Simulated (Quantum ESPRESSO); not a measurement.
# How phonons limit the conductivity of Ag

Ag, cubic, space group Fm3̄m (No. 225), with a = 4.003 Å. Computed with LDA in Quantum ESPRESSO: phonons by linear response on 6 × 6 × 6 wavevectors and couplings interpolated to a 24 × 24 × 24 mesh.

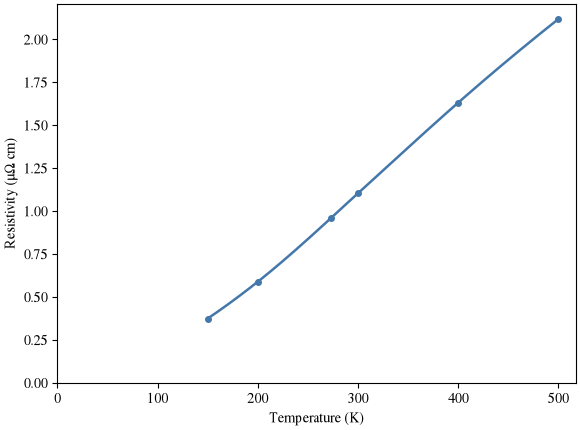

At 300 K scattering by phonons gives 1.10 μΩ cm. The measured resistivity of Ag is 1.63 μΩ cm, so the calculation is 32 % too low. Impurities, defects and surfaces, which add to the resistivity of a real sample, are left out.

Measured cost of this study's runs, whether or not they are used above (LDA, Ag, 1 atom, k-mesh 12×12×12, cutoff 1170.1 eV), all on 16 MPI ranks of Arm Neoverse V2, shared host:

| program | run | q-mesh | fine q-mesh | dense mesh | wall time |
| --- | --- | --- | --- | --- | --- |
| Quantum ESPRESSO's pw.x | SCF | – | – | – | 1.8 s |
| Quantum ESPRESSO's ph.x | phonons by linear response | 6×6×6 | – | – | 12 min |
| Quantum ESPRESSO's epw.x | resistivity from the Boltzmann equation | 6×6×6 | 12×12×12 | 24×24×24 | 5.1 min |

Each time is that of one step. Some steps read the files of earlier runs, which need not all be listed here.

[This study's Quantum ESPRESSO runs used version 7.5.]
